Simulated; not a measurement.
# SiH₃+ (singlet): wave-function methods side by side at distance Si1–H3 = 4.924 Å, cc-pVDZ, part 2 of 2

Gaussian basis; cc-pVDZ, core rule «outside noble gas», up to 5 orbitals frozen. The steps go on from the part before.

## Step 12: CASSCF and MRCISD+Q, 6 electrons in 7 orbitals

in.yaml

```yaml
crystal:
  periodic: [false, false, false]
  atoms:
    - {symbol: Si, position_ang: [0.056856, -0.096315, 0.000221]}
    - {symbol: H, position_ang: [1.528799, -0.082087, 0.000125]}
    - {symbol: H, position_ang: [-2.446246, 4.143988, -0.009497]}
    - {symbol: H, position_ang: [-0.666794, -1.378165, 0.003222]}
basis:
  gaussian: {orbitals: cc-pVDZ}
total_charge: 1
correlation: {method: fic_mrcisd_q, electrons: outside_noble_gas, active_space: {window: {electrons: 6, orbitals: 7}, shells: [{species: H, l: s, shell: 1}, {species: Si, l: s, shell: 3}, {species: Si, l: p, shell: 3}]}}
```

Command:

```console
$ dft run in.yaml --threads 1 --pin off --events-out ev --progress --plain --max-ram 2393MiB
```

Standard output, cut to the lines that bear on the results:

```text
Functional definition: HF
  name "HF"
  cite "Fock, Z. Phys. 61, 126 (1930) doi:10.1007/BF01340294"
  parent pbe
[...]
571 factors; integrals over basis functions are off by at most 2.1e-7 eV
[...]
mean field -7893.23494373 eV, -290.0710339551 hartree, gradient 1.6e-6 eV, S^2 0.000000; 0 other end points of the search recorded, 0 dependent functions left out; unrestricted orbitals would lower it
reference -7893.23494373 eV, -290.0710339551 hartree; 8, 8 occupied and 25, 25 virtual orbitals, 571 factors
state -7898.43324706 eV, -290.2620680793 hartree
contracted CI cycle   1: correlation 0.00000000 eV, 0.0000000000 hartree, residual 8.39e0 eV
contracted CI cycle   2: correlation -1.24552605 eV, -0.0457722382 hartree, residual 1.80e0 eV
contracted CI cycle   3: correlation -1.30205007 eV, -0.0478494574 hartree, residual 3.96e-1 eV
contracted CI cycle   4: correlation -1.30447835 eV, -0.0479386952 hartree, residual 8.52e-2 eV
contracted CI cycle   5: correlation -1.30458906 eV, -0.0479427637 hartree, residual 1.97e-2 eV
contracted CI cycle   6: correlation -1.30459563 eV, -0.0479430052 hartree, residual 4.82e-3 eV
contracted CI cycle   7: correlation -1.30459600 eV, -0.0479430189 hartree, residual 1.10e-3 eV
state -7898.43324706 eV, -290.2620680793 hartree; corrected -7899.77587341 eV, -290.3114086873 hartree
Total energy: -7899.77587341 eV, -290.3114086873 hartree
Checks for a lower state left out: starts, orbital_swaps
```

Run time: 1.6 s. Hardware: 1 thread of Intel Xeon Platinum 8259CL at 2.50GHz, shared host.

From the report: 321 determinants; active occupations 1.97, 1.97, 1.03, 0.96, 0.03, 0.02, 0.01.

## Step 13: CASSCF and NEVPT2, 6 electrons in 7 orbitals

in.yaml

```yaml
crystal:
  periodic: [false, false, false]
  atoms:
    - {symbol: Si, position_ang: [0.056856, -0.096315, 0.000221]}
    - {symbol: H, position_ang: [1.528799, -0.082087, 0.000125]}
    - {symbol: H, position_ang: [-2.446246, 4.143988, -0.009497]}
    - {symbol: H, position_ang: [-0.666794, -1.378165, 0.003222]}
basis:
  gaussian: {orbitals: cc-pVDZ}
total_charge: 1
correlation: {method: sc_nevpt2, electrons: outside_noble_gas, active_space: {window: {electrons: 6, orbitals: 7}, shells: [{species: H, l: s, shell: 1}, {species: Si, l: s, shell: 3}, {species: Si, l: p, shell: 3}]}}
```

Same command.

Standard output:

```text
Functional definition: HF
  name "HF"
  cite "Fock, Z. Phys. 61, 126 (1930) doi:10.1007/BF01340294"
  parent pbe
  exchange = exact_x
  correlation = 0
571 factors; integrals over basis functions are off by at most 2.1e-7 eV
mean field evaluation 1: about -7891.1605 eV, gradient 9.1e0 eV
mean field evaluation 2: about -7891.1616 eV, gradient 9.0e0 eV
mean field evaluation 4: about -7891.3302 eV, gradient 1.5e1 eV
mean field evaluation 8: about -7893.2352 eV, gradient 1.9e-1 eV
mean field -7893.23494373 eV, -290.0710339551 hartree, gradient 1.6e-6 eV, S^2 0.000000; 0 other end points of the search recorded, 0 dependent functions left out; unrestricted orbitals would lower it
reference -7893.23494373 eV, -290.0710339551 hartree; 8, 8 occupied and 25, 25 virtual orbitals, 571 factors
state -7898.43324706 eV, -290.2620680793 hartree
state -7898.43324706 eV, -290.2620680793 hartree; corrected -7899.34802513 eV, -290.2956855532 hartree
Total energy: -7899.34802513 eV, -290.2956855532 hartree
Checks for a lower state left out: starts, orbital_swaps
```

Run time: 1.1 s. Hardware: 1 thread of Intel Xeon Platinum 8259CL at 2.50GHz, shared host.

From the report: 321 determinants; active occupations 1.97, 1.97, 1.03, 0.96, 0.03, 0.02, 0.01.

## Step 14: Full CI

in.yaml, as its differences from that of step 13:

```diff
@@ -10,2 +10,2 @@
 total_charge: 1
-correlation: {method: sc_nevpt2, electrons: outside_noble_gas, active_space: {window: {electrons: 6, orbitals: 7}, shells: [{species: H, l: s, shell: 1}, {species: Si, l: s, shell: 3}, {species: Si, l: p, shell: 3}]}}
+correlation: {method: fci, electrons: outside_noble_gas}
```

The command is unchanged.

Standard output, cut to the lines that bear on the results:

```text
Functional definition: HF
  name "HF"
  cite "Fock, Z. Phys. 61, 126 (1930) doi:10.1007/BF01340294"
  parent pbe
[...]
571 factors; integrals over basis functions are off by at most 2.1e-7 eV
[...]
mean field -7893.23494373 eV, -290.0710339551 hartree, gradient 1.6e-6 eV, S^2 0.000000; 0 other end points of the search recorded, 0 dependent functions left out; unrestricted orbitals would lower it
[...]
unrestricted determinant -7897.49179469 eV, -290.2274703426 hartree, S^2 1.0043
5 core orbitals not correlated: weight in the atoms' cores, before any rotation towards them, 1.000 or more for the frozen orbitals, at most 0.000 for the correlated occupied ones
reference -7893.23494373 eV, -290.0710339551 hartree; 3, 3 occupied and 25, 25 virtual orbitals, 571 factors
state -7899.77839026 eV, -290.3115011800 hartree
Total energy: -7899.77839026 eV, -290.3115011800 hartree
```

Run time: 12 s. Hardware: 1 thread of Intel Xeon Platinum 8259CL at 2.50GHz, shared host; peak memory 0.34 GiB.

From the report: 2,701,046 determinants, symmetry A1.

## Step 15: Natural occupations

Natural occupations of the FCI state about the gap (report; correlated orbitals 1 to 10): 1.954, 1.946, 1.033, 0.957, 0.026, 0.021, 0.020, 0.009, 0.008, 0.006. The count of effectively unpaired electrons, Σ n²(2 − n)², is 2.02; a single determinant of this spin has 0.

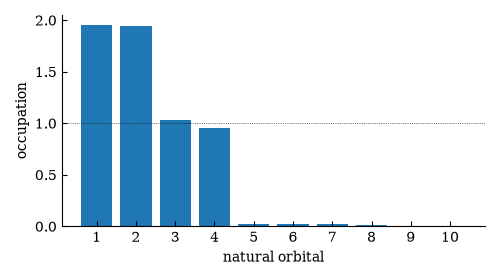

Natural occupations of the FCI state.

## Step 16: Misses and costs

The yardstick is full CI for this spin, exact in this basis with these frozen cores. Rows without a time come out of other runs: HF, MP2 and CCSD of CCSD(T), CCSDT of CCSDT(Q), CASSCF and MRCISD of the multireference runs.

Differences are taken before rounding.

| method | energy from the lowest RHF (meV) | from FCI (meV) | time |
| --- | --- | --- | --- |
| RHF | 0.0 | +6543.5 |  |
| UHF | -4256.8 | +2286.6 |  |
| RMP2 | -4751.0 | +1792.5 |  |
| UMP2 | -5925.4 | +618.1 |  |
| CISD | -5300.7 | +1242.8 | 0.69 s |
| RCCSD | -6167.6 | +375.8 |  |
| UCCSD | -6491.4 | +52.0 |  |
| RCCSD(T) | -6864.3 | -320.9 | 1.1 s |
| UCCSD(T) | -6528.2 | +15.2 | 2.3 s |
| BCCD(T) | -6657.8 | -114.3 | 1.3 s |
| RCCSDT | -6531.8 | +11.6 |  |
| UCCSDT | -6542.4 | +1.0 |  |
| RCCSDT(Q) | -6553.1 | -9.6 | 3 s |
| UCCSDT(Q) | -6542.9 | +0.5 | 6.5 s |
| RCCSDTQ | -6543.5 | -0.1 | 32 s |
| CASSCF pair | -4215.9 | +2327.6 |  |
| NEVPT2 pair | -5917.8 | +625.7 | 0.3 s |
| MRCISD pair | -6438.1 | +105.3 |  |
| MRCISD+Q pair | -6561.8 | -18.3 | 0.51 s |
| CASSCF valence | -5198.3 | +1345.1 |  |
| NEVPT2 valence | -6113.1 | +430.4 | 1.1 s |
| MRCISD valence | -6502.9 | +40.5 |  |
| MRCISD+Q valence | -6540.9 | +2.5 | 1.6 s |
| FCI | -6543.5 | 0 | 12 s |

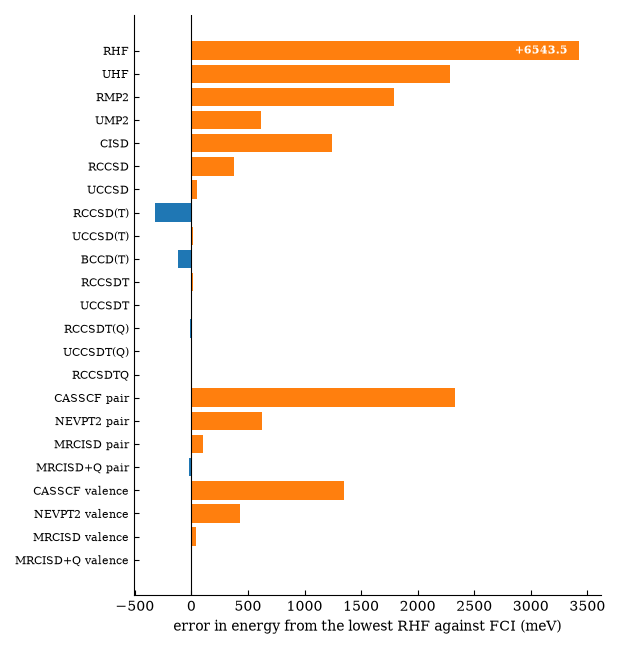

Deviations from FCI, method by method. Bars with a number in them are cut short.

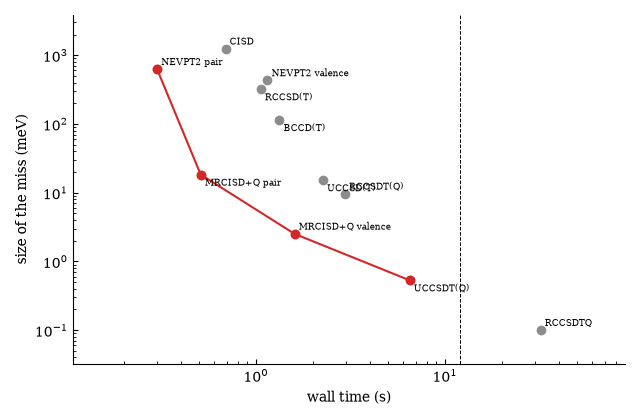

Accuracy for the time spent; red marks the levels that beat every quicker one drawn (of those quicker than the yardstick), and the dashed line is the time of FCI. Misses under 0.1 meV are drawn at that value. Times are from a shared host.

The program flags RCCSD(T), BCCD(T), RCCSDT(Q), RCCSDTQ as in doubt (see the logs), so those rows may rest on another solution; read them beside their warnings.

## Step 17: Outcome

What follows sums up all 2 parts.

| quantity | value |
| --- | --- |
| FCI below the RHF energy | -6.5435 eV |
| RMP2 from FCI | +1792.5 meV |
| UMP2 from FCI | +618.1 meV |
| RCCSD from FCI | +375.8 meV |
| RCCSD(T) from FCI | -320.9 meV |
| UCCSD(T) from FCI | +15.2 meV |
| RCCSDT(Q) from FCI | -9.6 meV |
| UCCSDT(Q) from FCI | +0.5 meV |
| NEVPT2 pair from FCI | +625.7 meV |
| MRCISD+Q pair from FCI | -18.3 meV |
| NEVPT2 valence from FCI | +430.4 meV |
| levels within 1 kcal/mol (43 meV) | UCCSD(T), RCCSDT, UCCSDT, RCCSDT(Q), UCCSDT(Q), RCCSDTQ, MRCISD+Q pair, MRCISD valence, MRCISD+Q valence |
| T1 diagnostic | 0.167 |
| effectively unpaired electrons | 2.02 |

RCCSD(T) lands -320.9 meV from the yardstick (4.9 % of the correlation energy). CCSD(T) misses by -320.9 meV on the restricted determinant and by +15.2 meV on the unrestricted one; the two need not hold the same state or core. RCCSD(T), BCCD(T), RCCSDT(Q), MRCISD+Q pair fall below full CI, which methods that aren't variational can do. With 2.0 effectively unpaired electrons against 0 the state is strongly multireference. Of the multireference levels listed MRCISD+Q valence comes nearest in total energy (+2.5 meV), which doesn't show that its space is the better one. These misses are within one basis, not against nature.

For cost: UCCSDT(Q) gets within 0.5 meV in 6.5 s, where FCI took 12 s; the quickest level in the cost chart, NEVPT2 pair, takes 0.3 s and misses by 625.7 meV.
